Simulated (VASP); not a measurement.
# Which native defect does WC (Qusongite) form most easily?, part 2 of 6

Which native defect is cheapest in WC (Qusongite), and how does that change with the growth condition? The start is a cell from a database of measured crystal structures.

VASP 6.6.1, plane waves and PAW; the level of theory is named at each step.

Still holding for the runs below: The k-mesh is coarse for a metal.

So far. Step 2 (Relaxing the host crystal): The run ended after 3 ionic steps, 0.002 eV below its first step, once forces and stress met EDIFFG = -0.02.

### 3. The supercell without the defect

Level of this step: PBEsol; plane waves and PAW (W, C) (VASP).

System of this step: WC (Qusongite). The cell holds 54 atoms: 27 W and 27 C. Cell: a = 8.697 Å, b = 8.697 Å, c = 8.481 Å, α = 90.0°, β = 90.0°, γ = 120.0°. It derives from WC (Qusongite).

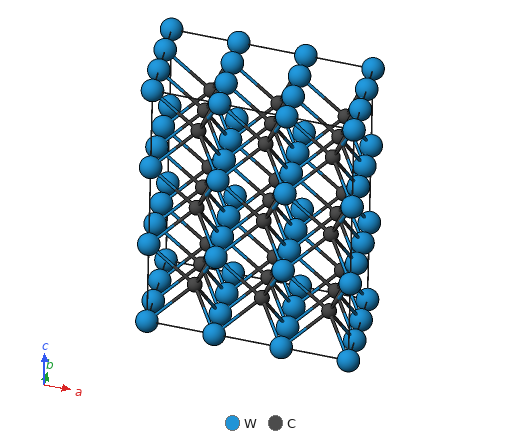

The cell of this step (tungsten blue, carbon dark grey). Bonds to atoms that aren't drawn are left out. Some periodic images of atoms are drawn too.

The same cell, mesh and cutoff without the defect give the energy to subtract and, in a gapped host, the band edges to count from, so that most errors cancel.

File INCAR:

```
SYSTEM = WC
PREC = Normal
ENCUT = 400
EDIFF = 1E-05
NELM = 120
ISMEAR = 1
SIGMA = 0.2
LREAL = Auto
ALGO = Fast
GGA = PS
NBANDS = 176
LASPH = .TRUE.
LORBIT = 11
LWAVE = .FALSE.
LCHARG = .FALSE.
KPAR = 4
NCORE = 2
```

File POSCAR:

```
WC
1.0
    8.6965342020      0.0000000000      0.0000000000
   -4.3482671010      7.5314195439      0.0000000000
    0.0000000000      0.0000000000      8.4809633964
W C
27 27
Direct
    0.0000000000      0.0000000000      0.0000000000
    0.0000000000      0.0000000000      0.3333333333
    0.0000000000      0.0000000000      0.6666666667
    0.0000000000      0.3333333333      0.0000000000
    0.0000000000      0.3333333333      0.3333333333
    0.0000000000      0.3333333333      0.6666666667
    0.0000000000      0.6666666667      0.0000000000
    0.0000000000      0.6666666667      0.3333333333
    0.0000000000      0.6666666667      0.6666666667
    0.3333333333      0.0000000000      0.0000000000
    0.3333333333      0.0000000000      0.3333333333
    0.3333333333      0.0000000000      0.6666666667
    0.3333333333      0.3333333333      0.0000000000
    0.3333333333      0.3333333333      0.3333333333
    0.3333333333      0.3333333333      0.6666666667
    0.3333333333      0.6666666667      0.0000000000
    0.3333333333      0.6666666667      0.3333333333
    0.3333333333      0.6666666667      0.6666666667
    0.6666666667      0.0000000000      0.0000000000
    0.6666666667      0.0000000000      0.3333333333
    0.6666666667      0.0000000000      0.6666666667
    0.6666666667      0.3333333333      0.0000000000
    0.6666666667      0.3333333333      0.3333333333
    0.6666666667      0.3333333333      0.6666666667
    0.6666666667      0.6666666667      0.0000000000
    0.6666666667      0.6666666667      0.3333333333
    0.6666666667      0.6666666667      0.6666666667
    0.2222222222      0.1111111111      0.1666666667
    0.2222222222      0.1111111111      0.5000000000
    0.2222222222      0.1111111111      0.8333333333
    0.2222222222      0.4444444444      0.1666666667
    0.2222222222      0.4444444444      0.5000000000
    0.2222222222      0.4444444444      0.8333333333
    0.2222222222      0.7777777778      0.1666666667
    0.2222222222      0.7777777778      0.5000000000
    0.2222222222      0.7777777778      0.8333333333
    0.5555555556      0.1111111111      0.1666666667
    0.5555555556      0.1111111111      0.5000000000
    0.5555555556      0.1111111111      0.8333333333
    0.5555555556      0.4444444444      0.1666666667
    0.5555555556      0.4444444444      0.5000000000
    0.5555555556      0.4444444444      0.8333333333
    0.5555555556      0.7777777778      0.1666666667
    0.5555555556      0.7777777778      0.5000000000
    0.5555555556      0.7777777778      0.8333333333
    0.8888888889      0.1111111111      0.1666666667
    0.8888888889      0.1111111111      0.5000000000
    0.8888888889      0.1111111111      0.8333333333
    0.8888888889      0.4444444444      0.1666666667
    0.8888888889      0.4444444444      0.5000000000
    0.8888888889      0.4444444444      0.8333333333
    0.8888888889      0.7777777778      0.1666666667
    0.8888888889      0.7777777778      0.5000000000
    0.8888888889      0.7777777778      0.8333333333
```

File KPOINTS:

```
Automatic mesh
0
Gamma
3 3 3
0 0 0
```

The projector-augmented-wave data sets are W and C (PBE family, release 64).

Launch:

```console
$ mpirun -np 8 vasp_std
```

The program printed:

```text
[banner, memory and clock lines left out]
running    8 mpi-ranks, on    1 nodes
 distrk:  each k-point on    2 cores,    4 groups
 distr:  one band on    2 cores,    1 groups

 POSCAR found type information on POSCAR W C
 POSCAR found :  2 types and      54 ions
 [... a notice as in an earlier step ...]

 LDA part: xc-table for (Slater+PW92), standard interpolation
 POSCAR, INCAR and KPOINTS ok, starting setup
 FFT: planning ... GRIDC
 FFT: planning ... GRID_SOFT
 FFT: planning ... GRID
 WAVECAR not read
 entering main loop
       N       E                     dE             d eps       ncg     rms          rms(c)
DAV:   1     0.915239924264E+03    0.91524E+03   -0.10863E+05  2120   0.116E+03
DAV:   2    -0.592208376311E+03   -0.15074E+04   -0.14347E+04  2576   0.327E+02
DAV:   3    -0.723230953918E+03   -0.13102E+03   -0.12864E+03  2848   0.812E+01
DAV:   4    -0.727403714864E+03   -0.41728E+01   -0.41464E+01  2624   0.160E+01
DAV:   5    -0.727569494243E+03   -0.16578E+00   -0.16546E+00  2848   0.287E+00    0.184E+02
RMM:   6    -0.645696383873E+03    0.81873E+02   -0.36595E+02  2409   0.317E+01    0.505E+01
RMM:   7    -0.649402195216E+03   -0.37058E+01   -0.78542E+01  2708   0.169E+01    0.382E+01
RMM:   8    -0.649589003113E+03   -0.18681E+00   -0.83087E+00  2872   0.543E+00    0.340E+01
RMM:   9    -0.679998187892E+03   -0.30409E+02   -0.24764E+02  4143   0.239E+01    0.563E+01
RMM:  10    -0.648255137279E+03    0.31743E+02   -0.11283E+02  3894   0.163E+01    0.768E+00
RMM:  11    -0.647846352697E+03    0.40878E+00   -0.15298E+00  2678   0.217E+00    0.535E+00
RMM:  12    -0.647623048197E+03    0.22330E+00   -0.14874E+00  2734   0.186E+00    0.258E+00
RMM:  13    -0.647629840586E+03   -0.67924E-02   -0.30056E-01  3081   0.105E+00    0.234E+00
RMM:  14    -0.647627818180E+03    0.20224E-02   -0.32020E-02  2742   0.318E-01    0.919E-01
RMM:  15    -0.647632470247E+03   -0.46521E-02   -0.54575E-03  2499   0.174E-01    0.735E-01
RMM:  16    -0.647628919056E+03    0.35512E-02   -0.52307E-03  2742   0.143E-01    0.266E-01
RMM:  17    -0.647627968247E+03    0.95081E-03   -0.36939E-03  2762   0.917E-02    0.167E-01
RMM:  18    -0.647627481097E+03    0.48715E-03   -0.24846E-03  2789   0.788E-02    0.104E-01
RMM:  19    -0.647627456006E+03    0.25091E-04   -0.64463E-04  3052   0.443E-02    0.192E-02
RMM:  20    -0.647627457875E+03   -0.18688E-05   -0.58181E-05  1911   0.128E-02
   1 F= -.64762746E+03 E0= -.64761023E+03  d E =-.516849E-01
```

The job ended after 2.3 min (8 MPI ranks of Intel Xeon Platinum 8259CL at 2.50GHz (Skylake/Cascade Lake), shared host; peak memory 2.6 GiB).

Parts of OUTCAR (step 3):

```text
  LATTYP: Found a hexagonal cell.
 ALAT       =     8.6965342020
 C/A-ratio  =     0.9752118717

The static configuration has the point symmetry D_3h.

 Found      6 irreducible k-points:

   k-points           NKPTS =      6   k-points in BZ     NKDIM =      6   number of bands    NBANDS=    176

   dimension x,y,z NGX =    48 NGY =   48 NGZ =   42
   dimension x,y,z NGXF=    96 NGYF=   96 NGZF=   84

   ENCUT  =  400.0 eV  29.40 Ry    5.42 a.u.  14.18 14.18 13.83*2*pi/ulx,y,z

   NELECT =     270.0000    total number of electrons

 E-fermi :   8.2712

 k-point     1 :       0.0000    0.0000    0.0000
  band No.  band energies     occupation
    ...
    130       7.5034      2.00000
    131       8.1495      1.84769
    132       8.1495      1.84769
    133       8.1495      1.84768
    134       8.1495      1.84768
    135       8.4287      0.02636
    136       8.8569     -0.00028
    137       8.8569     -0.00028
    138       9.3017     -0.00000
    139       9.3017     -0.00000
    ...

 k-point     2 :       0.3333    0.0000    0.0000
  band No.  band energies     occupation
    ...
    133       7.8467      2.01056
    134       8.2896      0.84476
    135       8.2896      0.84476
    136       8.3322      0.50923
    137       8.3322      0.50918
    138       9.1398     -0.00000
    139       9.1398     -0.00000
    140       9.2697     -0.00000
    141       9.2697     -0.00000
    142      10.1619     -0.00000
    ...

  Total       -5.2503359     -5.2503359     -4.8107266      0.0000000      0.0000000      0.0000000
  in kB      -15.1436105    -15.1436105    -13.8756398      0.0000000      0.0000000      0.0000000
  external PRESSURE =     -14.7209536 kB  Pullay stress =       0.0000000 kB

  energy-cutoff  :      400.00
  volume of cell :      555.48
      direct lattice vectors                 reciprocal lattice vectors
     8.696534202  0.000000000  0.000000000     0.114988336  0.066388547  0.000000000
    -4.348267101  7.531419544  0.000000000     0.000000000  0.132777094  0.000000000
     0.000000000  0.000000000  8.480963396     0.000000000  0.000000000  0.117911133

 POSITION                                       TOTAL-FORCE (eV/Angst)
 -----------------------------------------------------------------------------------
      0.00000      0.00000      0.00000         0.000000     -0.000000     -0.000000
      0.00000      0.00000      2.82699         0.000000     -0.000000      0.000000
      0.00000      0.00000      5.65398        -0.000000      0.000000     -0.000000
     -1.44942      2.51047      0.00000         0.000000     -0.000000     -0.000000
     -1.44942      2.51047      2.82699        -0.000000      0.000000      0.000000
     -1.44942      2.51047      5.65398         0.000000      0.000000     -0.000000
     -2.89884      5.02095      0.00000        -0.000000     -0.000000      0.000000
     -2.89884      5.02095      2.82699         0.000000      0.000000     -0.000000
     -2.89884      5.02095      5.65398        -0.000000      0.000000      0.000000
      2.89884      0.00000      0.00000         0.000000     -0.000000     -0.000000
      2.89884      0.00000      2.82699        -0.000000     -0.000000      0.000000
      2.89884      0.00000      5.65398        -0.000000      0.000000     -0.000000
      1.44942      2.51047      0.00000        -0.000000      0.000000      0.000000
      1.44942      2.51047      2.82699         0.000000      0.000000      0.000000
      1.44942      2.51047      5.65398        -0.000000      0.000000     -0.000000
     -0.00000      5.02095      0.00000        -0.000000     -0.000000      0.000000
     -0.00000      5.02095      2.82699        -0.000000     -0.000000     -0.000000
     -0.00000      5.02095      5.65398        -0.000000      0.000000      0.000000
      5.79769      0.00000      0.00000        -0.000000     -0.000000     -0.000000
      5.79769      0.00000      2.82699         0.000000     -0.000000      0.000000
      5.79769      0.00000      5.65398        -0.000000      0.000000     -0.000000
      4.34827      2.51047      0.00000        -0.000000      0.000000     -0.000000
      4.34827      2.51047      2.82699        -0.000000      0.000000     -0.000000
      4.34827      2.51047      5.65398        -0.000000      0.000000     -0.000000
      2.89884      5.02095      0.00000        -0.000000     -0.000000      0.000000
      2.89884      5.02095      2.82699        -0.000000     -0.000000     -0.000000
      2.89884      5.02095      5.65398        -0.000000     -0.000000      0.000000
      1.44942      0.83682      1.41349         0.000000     -0.000000      0.000000
      1.44942      0.83682      4.24048         0.000000     -0.000000      0.000000
      1.44942      0.83682      7.06747        -0.000000     -0.000000     -0.000000
      0.00000      3.34730      1.41349         0.000000     -0.000000      0.000000
      0.00000      3.34730      4.24048         0.000000      0.000000      0.000000
      0.00000      3.34730      7.06747        -0.000000     -0.000000     -0.000000
     -1.44942      5.85777      1.41349        -0.000000      0.000000      0.000000
     -1.44942      5.85777      4.24048         0.000000     -0.000000     -0.000000
     -1.44942      5.85777      7.06747         0.000000      0.000000      0.000000
      4.34827      0.83682      1.41349         0.000000      0.000000      0.000000
      4.34827      0.83682      4.24048         0.000000     -0.000000      0.000000
[...]
-----------------------------------------------------------------------------------
    total drift:                                0.000014     -0.000008      0.000000

  FREE ENERGIE OF THE ION-ELECTRON SYSTEM (eV)
  ---------------------------------------------------
  free  energy   TOTEN  =      -647.6274578748 eV

  energy  without entropy=     -647.5757729701  energy(sigma->0) =     -647.61022957

 total charge
# of ion       s       p       d       tot
------------------------------------------
    1        0.628   0.896   4.419   5.943
    2        0.628   0.896   4.419   5.943
    3        0.628   0.896   4.419   5.943
    4        0.628   0.896   4.419   5.943
    5        0.628   0.896   4.419   5.943
    6        0.628   0.896   4.419   5.943
    7        0.628   0.896   4.419   5.943
    8        0.628   0.896   4.419   5.943
    9        0.628   0.896   4.419   5.943
   10        0.628   0.896   4.419   5.943
   11        0.628   0.896   4.419   5.943
   12        0.628   0.896   4.419   5.943
   13        0.628   0.896   4.419   5.943
   14        0.628   0.896   4.419   5.943
   15        0.628   0.896   4.419   5.943
   16        0.628   0.896   4.419   5.943
   17        0.628   0.896   4.419   5.943
   18        0.628   0.896   4.419   5.943
   19        0.628   0.896   4.419   5.943
   20        0.628   0.896   4.419   5.943
   21        0.628   0.896   4.419   5.943
   22        0.628   0.896   4.419   5.943
   23        0.628   0.896   4.419   5.943
   24        0.628   0.896   4.419   5.943
   25        0.628   0.896   4.419   5.943
   26        0.628   0.896   4.419   5.943
   27        0.628   0.896   4.419   5.943
   28        0.853   1.568   0.000   2.421
   29        0.853   1.568   0.000   2.421
   30        0.853   1.568   0.000   2.421
   31        0.853   1.568   0.000   2.421
   32        0.853   1.568   0.000   2.421
   33        0.853   1.568   0.000   2.421
   34        0.853   1.568   0.000   2.421
   35        0.853   1.568   0.000   2.421
   36        0.853   1.568   0.000   2.421
   37        0.853   1.568   0.000   2.421
[...]
--------------------------------------------------
tot         39.979  66.529 119.319 225.827

[... 1 part as in an earlier step ...]

[... 7 further parts left out ...]
```

Numbers from this step:

```
electronic cycles       : 20
electrons               : 270
free energy (TOTEN)     : -647.6275 eV
energy at zero smearing : -647.6102 eV
Fermi energy            : 8.271 eV
```

At this cutoff and mesh the cell shows a pressure of -1.5 GPa, where the relaxation had removed it: an error of the smaller basis, which host and defect cells share.

The host is treated as a metal, as its relaxation found a gap under 0.3 eV or none, and only the neutral defect is run.

(Continued in part 3 of 6.)

[Lines on the potential files, build, host, timing and source positions are cut from VASP's logs without a mark.]

[Logs are printed without paths, hosts, clocks, repeated set-up lines and the standing remarks that a program may print on its own settings, such as how far it seeks lower states.]

[Hosts, paths, dates, database ids (printed as entryN), source tags and the programs' standing remarks are cut or masked in the printed files.]

[Runs that stopped without an error message from VASP are left out.]

[In band tables of VASP the shares of atoms and orbitals are scaled to a sum of 1 inside the atoms' spheres.]
